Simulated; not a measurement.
**Al₂O₃: a normal mode against strain**

Aim: map the energy of Al₂O₃ (R3m, No. 160; 5 atoms in the cell) over two coordinates, and find its wells, ridges and stiffness.

Computed with an electronic-structure code (DFT PBEsol, scalar-relativistic, plane waves, PAW, unless a step's input says otherwise).

3 further runs of the same task are left out: 3 set aside as unsound or not needed.

## (1) The starting structure

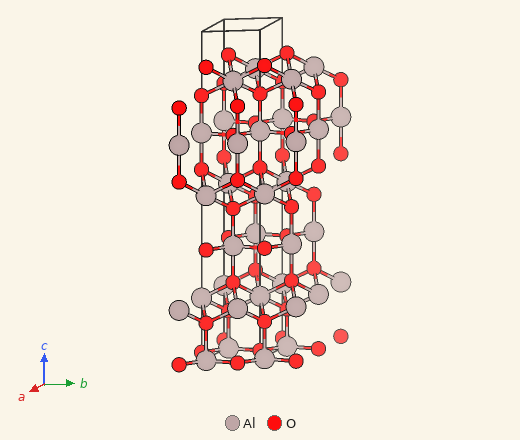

The starting structure, seen slightly off an axis (aluminium light grey, oxygen red). 2×2×1 cells are drawn. The cell drawn here is the conventional one.

As a file:

```
Al O
1.0
     1.50788    0.87057    5.77352
    -1.50788    0.87057    5.77352
     0.00000   -1.74115    5.77352
Al O
2 3
Direct
  0.80707 0.80707 0.80707
  0.30672 0.30672 0.30672
  0.97179 0.97179 0.97179
  0.41789 0.41789 0.41789
  0.19354 0.19354 0.19354
```

It goes back to an entry of the Materials Project, which need not be the stable form.

This cell was relaxed beforehand with the same method: volume 9.09 Å³/atom, gap on the mesh 4.07 eV.

## (2) Setting up the map

The energy is mapped over a normal mode and a strain (zone-centre modes of the cell shown).

First coordinate, amplitude of mode 4 (225 cm⁻¹), largest displacement in the unstrained cell: 5 values from −0.18 Å. Second coordinate, strain +e along z and -e/2 along x and y: 5 values from −7.0 %.

Nothing else is relaxed (the pattern is fixed in fractional coordinates). Energies count from the relaxed high-symmetry cell. Points are written as (first, second).

The modes come from a phonon run on the reference cell, made beforehand.

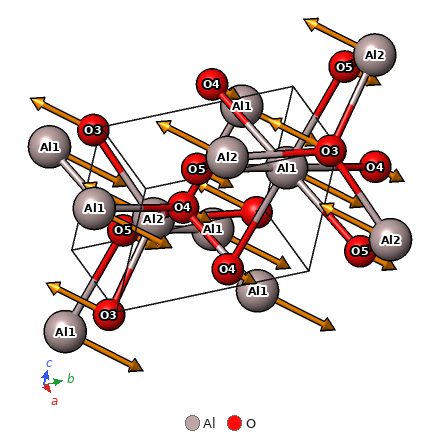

The reference structure; orange arrows give the pattern of the mode.

Displacement patterns for an amplitude of 1 (Å):

| atom | x1 | y1 | z1 |
| --- | --- | --- | --- |
| Al1 | -0.500 | 0.866 | 0.000 |
| Al2 | 0.443 | -0.767 | 0.000 |
| O3 | 0.416 | -0.721 | 0.000 |
| O4 | -0.130 | 0.226 | 0.000 |
| O5 | -0.190 | 0.329 | 0.000 |

Of the runs on the grid, 8 are shown in the steps below; the others differ only in the two coordinates.

## (3) Point (0.00 Å, −7.0 %)

The input, input.yaml:

```yaml
crystal:
  lattice:
    - [1.5606539883, 0.9010440003, 5.3693732235]
    - [-1.5606539883, 0.9010440003, 5.3693732235]
    - [0.0, -1.8020880005, 5.3693732235]
  atoms:
    - { symbol: Al, position: [0.8070662344, 0.8070662344, 0.8070662344] }
    - { symbol: Al, position: [0.3067220637, 0.3067220637, 0.3067220637] }
    - { symbol: O, position: [0.9717869623, 0.9717869623, 0.9717869623] }
    - { symbol: O, position: [0.4178883852, 0.4178883852, 0.4178883852] }
    - { symbol: O, position: [0.1935353343, 0.1935353343, 0.1935353343] }
basis:
  ecutwfc: 520.0
kpoints:
  mp_grid: { grid: [9, 9, 9] }
hamiltonian:
  xc: pbesol
  pseudopotentials: { kind: paw, paw: { folder: soft_1 } }
scf:
  occupations: { method: gaussian, width: 0.05 }
output:
  forces: true
  stress: true
  eigenvalues: true
```

Run with:

```console
$ dft run input.yaml --threads 1 --pin off --max-ram 2048MiB --backend cpu --events-out ev --progress --plain --runs-dir out
```

What it wrote, shortened:

```text
Warning: <dir> the record states the generating functional pbe (its physics header spells it `PBE`), which answers neither for hamiltonian.xc's functional nor for the pbesol family's — results may be inconsistent (PPs are generated against a specific XC)
[...]
Warning: RAYON_NUM_THREADS=1 ignored (pool sized by the plan → 1); use --threads N
[...]
Pseudopotentials: kind: paw
Pseudopotential: Al, paw, valence charge 3, recommended cutoff 420 eV (normal), <dir>
Pseudopotential: O, paw, valence charge 6, recommended cutoff 420 eV (normal), <dir>
Functional definition: PBEsol
[...]
Crystal: 5 atoms, lattice volume = 45.303 Å³
Basis set: ecut = 520 eV, 1237 PW (Γ), FFT grids on a1−a3, a2−a3, a3, exchange–correlation on 48×48×90 points (8 copies of the dense FFT grid, shifted against one another)
Bands: 17, of which v1, the nominal top of the filled ones, is band 12 counted from 1 (11 counted from 0)
Symmetry: 6 space group operations
Space group: R3m (ITA 160), of the structure as read, at distance tolerance 3.6e-5 Å
k-points: 85 of 729 (time reversal used)
[...]
SCF iter   1: F=—  HF=-2740.617748 eV  |F-HF|=—  |Δ(HF+E_count)|=         —  Δρ=1.24e-1  dr2=7.02e0  ethr=3.10e-3  ⟨swp⟩=6.1  Hψ=7816  notcnv=0
[...]
SCF iter   7: F=-2738.560073 eV  HF=-2738.560073 eV  |F-HF|=9.46e-9  |Δ(HF+E_count)|=   1.48e-7  Δρ=9.70e-6  dr2=2.12e-8  ethr=4.17e-10  ⟨swp⟩=5.1  Hψ=6759  notcnv=0
[...]
SCF converged after 7 iterations
Free energy (F): -2738.560073 eV
[...]
E sigma→0 (E₀):  -2738.560073 eV
Fermi energy:    9.548103 eV
[...]
--- Forces (eV/Å), atoms counted from 1 ---
  atom   1  Al     0.00000000     0.00000000     0.49420849
  atom   2  Al     0.00000000    -0.00000000    -0.38096107
  atom   3  O      0.00000000    -0.00000000    -0.10964986
  atom   4  O      0.00000000     0.00000000     0.92803374
  atom   5  O      0.00000000    -0.00000000    -0.93160654
[...]
--- Stress (GPa, compression-positive) ---
      -11.088245       0.000000       0.000000
        0.000000     -11.088245       0.000000
        0.000000       0.000000      23.797565
  P = ⅓ Tr σ = 0.5404 GPa (5.404 kbar)
--- Band table (eV; the first three rows and the last of 85) ---
  k-point 0: bands = ["-11.8489", "-9.7206", "-9.2559", "2.5267", "3.6821", "4.3683", "4.3683", "5.1881", "5.1881", "6.2926", "6.2926", "7.7062", "11.3900", "15.0011", "15.3777", "19.2368"]
[...]
```

It took 14 s on 1 thread of Arm Neoverse N1, shared host; peak memory 0.36 GiB.

That is 0.356 eV from the zero.

## (4) Grid point (−0.18 Å, 7.0 %)

The input, input.yaml:

```yaml
crystal:
  lattice:
    - [1.4551025109, 0.8401038263, 6.1776659669]
    - [-1.4551025109, 0.8401038263, 6.1776659669]
    - [0.0, -1.6802076527, 6.1776659669]
  atoms:
    - { symbol: Al, position: [0.8070662344, 0.7477113097, 0.8664211591] }
    - { symbol: Al, position: [0.3067220637, 0.3593212845, 0.2541228429] }
    - { symbol: O, position: [0.9717869623, 1.0212090644, 0.9223648602] }
    - { symbol: O, position: [0.4178883852, 0.4024231215, 0.4333536489] }
    - { symbol: O, position: [0.1935353343, 0.1709716634, 0.2160990052] }
basis:
  ecutwfc: 520.0
kpoints:
  mp_grid: { grid: [9, 9, 9] }
hamiltonian:
  xc: pbesol
  pseudopotentials: { kind: paw, paw: { folder: soft_1 } }
scf:
  occupations: { method: gaussian, width: 0.05 }
output:
  forces: true
  stress: true
  eigenvalues: true
```

Run with:

```console
$ dft run input.yaml --threads 1 --pin off --max-ram 2048MiB --backend cpu --events-out ev --progress --plain --runs-dir out
```

What it wrote, shortened:

```text
[...]
SCF converged after 7 iterations
Free energy (F): -2738.388281 eV
[...]
E sigma→0 (E₀):  -2738.388281 eV
Fermi energy:    9.561835 eV
[...]
--- Forces (eV/Å), atoms counted from 1 ---
  atom   1  Al    -0.49023969     0.88963983    -0.27297295
  atom   2  Al     0.41843582    -0.69166834     0.28311279
  atom   3  O     -0.02138878    -0.16275346    -0.01531698
  atom   4  O     -0.05614226    -0.09578963    -0.21586521
  atom   5  O      0.14934227     0.06055494     0.22103259
[...]
--- Stress (GPa, compression-positive) ---
       17.922707       0.743644       1.135291
        0.743644      20.818444       0.086676
        1.135287       0.086671     -17.922519
  P = ⅓ Tr σ = 6.9395 GPa (69.395 kbar)
--- Band table (eV; the first three rows and the last of 365) ---
  k-point 0: bands = ["-12.9282", "-10.5536", "-9.1049", "2.3549", "2.5807", "2.8014", "2.8828", "6.2545", "6.3566", "7.0950", "7.1731", "7.4187", "11.7050", "15.2859", "15.6822", "19.8898"]
[...]
```

Run time: 59 s. Hardware: 1 thread of Arm Neoverse N1, shared host; peak memory 0.62 GiB.

That is 0.528 eV from the zero.

## (5) Grid point (−0.18 Å, −7.0 %)

input.yaml: that of step 4 with these lines changed.

```diff
@@ -2,5 +2,5 @@
   lattice:
-    - [1.4551025109, 0.8401038263, 6.1776659669]
-    - [-1.4551025109, 0.8401038263, 6.1776659669]
-    - [0.0, -1.6802076527, 6.1776659669]
+    - [1.5606539883, 0.9010440003, 5.3693732235]
+    - [-1.5606539883, 0.9010440003, 5.3693732235]
+    - [0.0, -1.8020880005, 5.3693732235]
   atoms:
```

Run with:

```console
$ dft run input.yaml --threads 1 --pin off --max-ram 2048MiB --backend cpu --events-out ev --progress --plain --runs-dir out
```

What it wrote, shortened:

```text
[...]
SCF converged after 7 iterations
Free energy (F): -2738.348238 eV
[...]
E sigma→0 (E₀):  -2738.348238 eV
Fermi energy:    9.539349 eV
[...]
--- Forces (eV/Å), atoms counted from 1 ---
  atom   1  Al    -0.38550121     0.73826225     0.45046929
  atom   2  Al     0.35253080    -0.56500048    -0.33539728
  atom   3  O      0.22385900    -0.79217509    -0.05909634
  atom   4  O     -0.17828630     0.18824230     0.73939909
  atom   5  O     -0.01259438     0.43065509    -0.79535238
[...]
--- Stress (GPa, compression-positive) ---
      -14.992558       2.714727       1.992572
        2.714724      -5.689732      -0.841468
        1.992566      -0.841480      25.294692
  P = ⅓ Tr σ = 1.5375 GPa (15.375 kbar)
--- Band table (eV; the first three rows and the last of 365) ---
  k-point 0: bands = ["-11.8476", "-9.7104", "-9.2395", "2.5851", "3.6571", "4.3168", "4.4038", "5.1656", "5.2050", "6.2403", "6.4814", "7.7725", "11.3062", "14.9045", "15.3224", "19.0153"]
[...]
```

It took 56 s on 1 thread of Arm Neoverse N1, shared host; peak memory 0.62 GiB.

Energy on the map's scale: 0.568 eV.

## (6) The run at (0.00 Å, 7.0 %)

The input, input.yaml:

```yaml
crystal:
  lattice:
    - [1.4551025109, 0.8401038263, 6.1776659669]
    - [-1.4551025109, 0.8401038263, 6.1776659669]
    - [0.0, -1.6802076527, 6.1776659669]
  atoms:
    - { symbol: Al, position: [0.8070662344, 0.8070662344, 0.8070662344] }
    - { symbol: Al, position: [0.3067220637, 0.3067220637, 0.3067220637] }
    - { symbol: O, position: [0.9717869623, 0.9717869623, 0.9717869623] }
    - { symbol: O, position: [0.4178883852, 0.4178883852, 0.4178883852] }
    - { symbol: O, position: [0.1935353343, 0.1935353343, 0.1935353343] }
basis:
  ecutwfc: 520.0
kpoints:
  mp_grid: { grid: [9, 9, 9] }
hamiltonian:
  xc: pbesol
  pseudopotentials: { kind: paw, paw: { folder: soft_1 } }
scf:
  occupations: { method: gaussian, width: 0.05 }
output:
  forces: true
  stress: true
  eigenvalues: true
```

Run with:

```console
$ dft run input.yaml --threads 1 --pin off --max-ram 2048MiB --backend cpu --events-out ev --progress --plain --runs-dir out
```

What it wrote, shortened:

```text
[...]
SCF converged after 7 iterations
Free energy (F): -2738.545521 eV
[...]
E sigma→0 (E₀):  -2738.545521 eV
Fermi energy:    9.576649 eV
[...]
--- Forces (eV/Å), atoms counted from 1 ---
  atom   1  Al     0.00000000     0.00000000    -0.29222069
  atom   2  Al     0.00000000    -0.00000000     0.25743217
  atom   3  O      0.00000000     0.00000000    -0.02245998
  atom   4  O      0.00000000     0.00000000    -0.10341117
  atom   5  O      0.00000000    -0.00000000     0.16065411
[...]
--- Stress (GPa, compression-positive) ---
       18.765172       0.000000       0.000000
        0.000000      18.765172       0.000000
        0.000000       0.000000     -20.116687
  P = ⅓ Tr σ = 5.8046 GPa (58.046 kbar)
--- Band table (eV; the first three rows and the last of 85) ---
  k-point 0: bands = ["-12.9149", "-10.5641", "-9.1124", "2.3719", "2.5800", "2.8355", "2.8355", "6.3160", "6.3160", "7.0911", "7.0911", "7.3939", "11.7594", "15.3211", "15.7340", "19.9737"]
[...]
```

Run time: 14 s. Hardware: 1 thread of Arm Neoverse N1, shared host; peak memory 0.36 GiB.

Energy on the map's scale: 0.371 eV.

## (7) Point (−0.18 Å, −3.5 %)

The input, input.yaml:

```yaml
crystal:
  lattice:
    - [1.534266119, 0.8858089568, 5.5714464094]
    - [-1.534266119, 0.8858089568, 5.5714464094]
    - [0.0, -1.7716179136, 5.5714464094]
  atoms:
    - { symbol: Al, position: [0.8070662344, 0.7477113097, 0.8664211591] }
    - { symbol: Al, position: [0.3067220637, 0.3593212845, 0.2541228429] }
    - { symbol: O, position: [0.9717869623, 1.0212090644, 0.9223648602] }
    - { symbol: O, position: [0.4178883852, 0.4024231215, 0.4333536489] }
    - { symbol: O, position: [0.1935353343, 0.1709716634, 0.2160990052] }
basis:
  ecutwfc: 520.0
kpoints:
  mp_grid: { grid: [9, 9, 9] }
hamiltonian:
  xc: pbesol
  pseudopotentials: { kind: paw, paw: { folder: soft_1 } }
scf:
  occupations: { method: gaussian, width: 0.05 }
output:
  forces: true
  stress: true
  eigenvalues: true
```

Run with:

```console
$ dft run input.yaml --threads 1 --pin off --max-ram 2048MiB --backend cpu --events-out ev --progress --plain --runs-dir out
```

What it wrote, shortened:

```text
[...]
SCF converged after 7 iterations
Free energy (F): -2738.626926 eV
[...]
E sigma→0 (E₀):  -2738.626926 eV
Fermi energy:    9.577759 eV
[...]
--- Forces (eV/Å), atoms counted from 1 ---
  atom   1  Al    -0.41293939     0.77686624     0.19881568
  atom   2  Al     0.39334536    -0.63956489    -0.12972717
  atom   3  O      0.15412697    -0.60828478    -0.00085425
  atom   4  O     -0.15860532     0.12821038     0.17996992
  atom   5  O      0.02408163     0.34275468    -0.24818809
[...]
--- Stress (GPa, compression-positive) ---
       -9.436746       2.119676       1.665050
        2.119673      -2.089468      -0.491270
        1.665045      -0.491280      13.057793
  P = ⅓ Tr σ = 0.5105 GPa (5.105 kbar)
--- Band table (eV; the first three rows and the last of 365) ---
  k-point 0: bands = ["-11.9385", "-10.0674", "-9.2492", "2.5765", "3.3991", "4.0673", "4.0858", "5.3617", "5.4157", "6.3869", "6.4990", "7.7046", "11.4509", "14.9107", "15.2043", "19.3518"]
[...]
```

Wall time 61 s (1 thread of Arm Neoverse N1, shared host); peak memory 0.62 GiB.

That is 0.289 eV from the zero.

[end of part 1 of 2]
